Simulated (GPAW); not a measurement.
# ZnSe (Stilleite): convergence and level of theory in optics, part 2 of 2

Aim: to see which settings the spectrum of ZnSe (Stilleite) depends on, and what each costs.

GPAW 26.7.0; DFT, LDA, plane-wave PAW (GPAW data sets), scalar-relativistic, RPA, optical limit.

So far, electronic dielectric constant ε∞, mean over x, y and z (by symmetry where fewer were run): step 4 (dielectric function, RPA) 7.63.

## Step 7: Long-range kernel, α = 0.5 with scissors of 1.5 eV (continued)

Level of this step: DFT, LDA, plane-wave PAW (GPAW data sets), scalar-relativistic, linear-response TDDFT with the long-range kernel, α = 0.5, optical limit (GPAW).

The Im ε has structure finer than the step of the table below, so its rows give means over 1 eV, whole bins alone (the curve runs from 0 to 19.9 eV). Peaks (eV: height): base run 1.8: 3.25, 3.1: 6.70, 3.8: 8.68, 5.2: 14.4, 5.8: 12.1, 7.2: 6.87; long-range kernel, α = 0.5 with scissors of 1.5 eV 2.5: 3.61, 3.3: 5.89, 4.5: 13.2, 5.1: 13.5, 6.7: 17.3, 8.5: 5.89.

The runs together. The Im ε by photon energy; means over each step:

```tsv
photon energy (eV)	base run	long-range kernel, α = 0.5 with scissors of 1.5 eV
1	0.707	0.0592
2	1.85	0.545
3	4.36	2.50
4	6.73	5.28
5	9.10	10.4
6	7.55	8.82
7	5.80	10.4
8	4.29	4.43
9	2.77	4.44
10	1.99	2.83
11	1.54	1.90
12	1.20	1.55
13	0.948	1.21
14	0.651	0.935
15	0.478	0.718
16	0.421	0.492
17	0.463	0.430
18	0.335	0.427
19	0.399	0.372
```

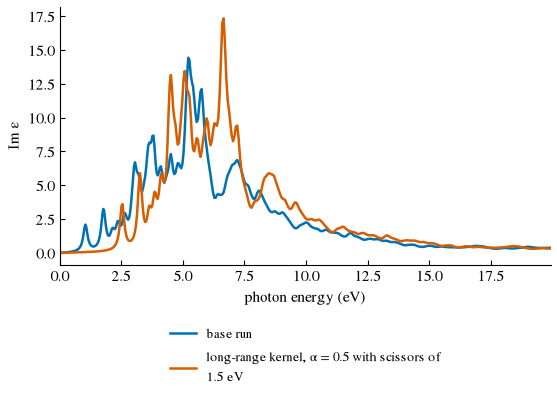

Im ε against photon energy.

ε∞ goes from 7.63 to 7.11, at about the same cost with the bands' step included (this step alone took 11 s, against 11 s). Kernel and scissors change together here, so their effects are mixed.

## Step 8: Fewer bands

The geometry of step 4 again, with the band count changed.

How many empty bands does the window need?

This step: DFT, LDA, plane-wave PAW (GPAW data sets), scalar-relativistic, RPA, optical limit (GPAW 26.7.0).

The input, df.py:

```python
from gpaw.response.df import DielectricFunction

df = DielectricFunction('full.gpw', frequencies={'type': 'nonlinear', 'domega0': 0.03, 'omega2': 8},
                        ecut=50,
                        eta=0.1,
                        nbands=17,
                        txt='df.txt')
for direction in ['x']:
    df.get_dielectric_function(xc='RPA', direction=direction, filename=f'df_{direction}.csv')
```

Started as:

```bash
$ OMP_NUM_THREADS=1 python df.py
```

Numbers of over 12 decimals in the logs are rounded to 6 here.

Log:

```text
Using integrator: PointIntegrator
NonLinearFrequencyDescriptor(from 0.000 to 30.069 eV, 393 points)
Nonperiodic BCs:  [False False False]
Using integrator: PointIntegrator
NonLinearFrequencyDescriptor(from 0.000 to 30.069 eV, 393 points)
Nonperiodic BCs:  [False False False]

Calculating chi0 body with:
    Ground state adapter containing:
    Number of spins: 1
    Number of kpoints: 1728
    Number of irreducible kpoints: 72
    Number of completely occupied states: 9
    Number of partially occupied states: 9

    Linear response parametrization:
    q_c: [0.0, 0.0, 0.0]
[...]
Calculating chi0 optical extensions with:
    Ground state adapter containing:
    Number of spins: 1
    Number of kpoints: 1728
    Number of irreducible kpoints: 72
    Number of completely occupied states: 9
    Number of partially occupied states: 9

    Linear response parametrization:
    Number of frequency points: 393
    Planewave cutoff: 50.0
    Number of bands: 17
    Number of planewaves: 27
    Broadening (eta): 0.1
Integrating chi0 head and wings.

Symmetries of q_c:
    Direct symmetries (Uq -> q): 24
    Indirect symmetries (TUq -> q): 24
In total 48 allowed symmetries.

72 groups of equivalent kpoints. 95.833333% reduction.

Integral kind: spectral function wings
```

Wall time 6.3 s (1 thread of Arm Neoverse V1, shared host); peak memory 0.23 GiB.

Numbers from this step:

| Item | Value |
| --- | --- |
| electronic dielectric constant ε∞, mean over x, y and z (by symmetry where fewer were run) | 7.574 |
| main peak of Im epsilon, first axis | 5.240 eV |

The runs together. The Im ε by photon energy; read off at these points:

```tsv
photon energy (eV)	base run	fewer bands
0.0	0	0
1.0	1.77	1.77
2.0	1.27	1.27
3.0	6.01	6.00
3.8	8.67	8.65
4.0	5.83	5.81
4.5	7.19	7.13
5.0	6.90	6.74
5.2	13.9	13.5
5.8	11.3	11.2
6.0	7.29	7.22
7.0	6.47	6.23
7.2	6.85	6.66
8.0	4.32	4.29
9.0	2.97	3.08
10.0	2.24	2.33
11.0	1.53	1.65
12.0	1.25	1.39
13.0	0.974	-
14.0	0.571	-
15.0	0.525	-
16.0	0.413	-
17.0	0.511	-
18.0	0.356	-
19.0	0.449	-
```

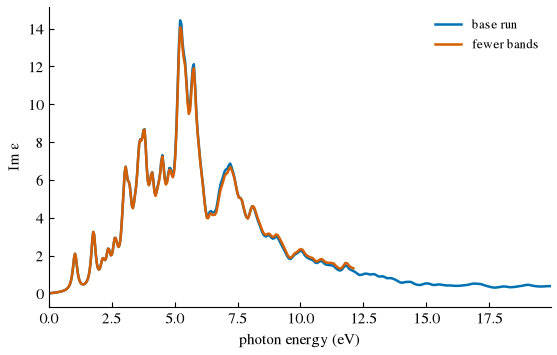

Im ε against photon energy.

ε∞ goes from 7.63 to 7.57, at about the same cost with the bands' step included (this step alone took 6.3 s, against 11 s).

## Step 9: Runs side by side

Times include the step that made the bands; memory is that of the last step alone.

Times are for 1 thread of Arm Neoverse V1, shared host. The series side by side:

```tsv
no.	run	electronic dielectric constant ε∞, mean over x, y and z (by symmetry where fewer were run)	time	memory (GiB)
1	dielectric function, RPA	7.626	2.9 min	0.23
2	scissors of 0.5 eV	6.887	2.9 min	0.23
3	bootstrap kernel with scissors of 1.5 eV	6.680	2.9 min	0.23
4	long-range kernel, α = 0.5 with scissors of 1.5 eV	7.109	2.9 min	0.23
5	fewer bands	7.574	2.9 min	0.23
```

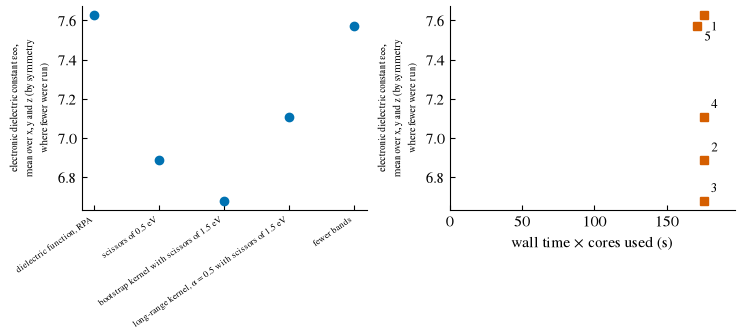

The series as plots; the last panel sets the first result against cost, with the runs numbered as in the table.

## Step 10: Summary of results

| Quantity | Value |
| --- | --- |
| electronic dielectric constant ε∞, mean over x, y and z (by symmetry where fewer were run) (RPA) | 7.63 |

What this shows: ε∞ moves most in “bootstrap kernel with scissors of 1.5 eV” (-12 %), “scissors of 0.5 eV” (-10 %) and “long-range kernel, α = 0.5 with scissors of 1.5 eV” (-7 %). It changes by under 1 % in “fewer bands”. On the mesh the gap is 1.04 eV and the least direct gap 1.04 eV. Across the runs of step 9 the electronic dielectric constant ε∞, mean over x, y and z (by symmetry where fewer were run) runs from 6.68 (bootstrap kernel with scissors of 1.5 eV) to 7.63 (dielectric function, RPA). In the base spectrum excitons and phonon-assisted transitions are missing; LDA gaps are as a rule too small, which pulls the onset down and ε∞ up. Long-range and bootstrap kernels model the attraction of electron and hole only roughly. In this version of GPAW the matrix elements of the optical limit are incomplete, which can lower ε − 1 by up to a tenth where first-row anions or d states rule, and shift it by more in d metals. In the base run the sum runs over mesh points 0.16 Å⁻¹ apart with no interpolation, so peaks are partly noise of the mesh; over so small a direct gap single mesh points weigh heavily, so ε∞, n and their changes from run to run can be far off.

[Machine, clock and banner lines and Python warnings are left out of the logs.]

[Logs are printed without paths, hosts, clocks, repeated set-up lines and the standing remarks that a program may print on its own settings, such as how far it seeks lower states.]

[Hosts, paths, dates, database ids (printed as entryN), source tags and the programs' standing remarks are cut or masked in the printed files.]
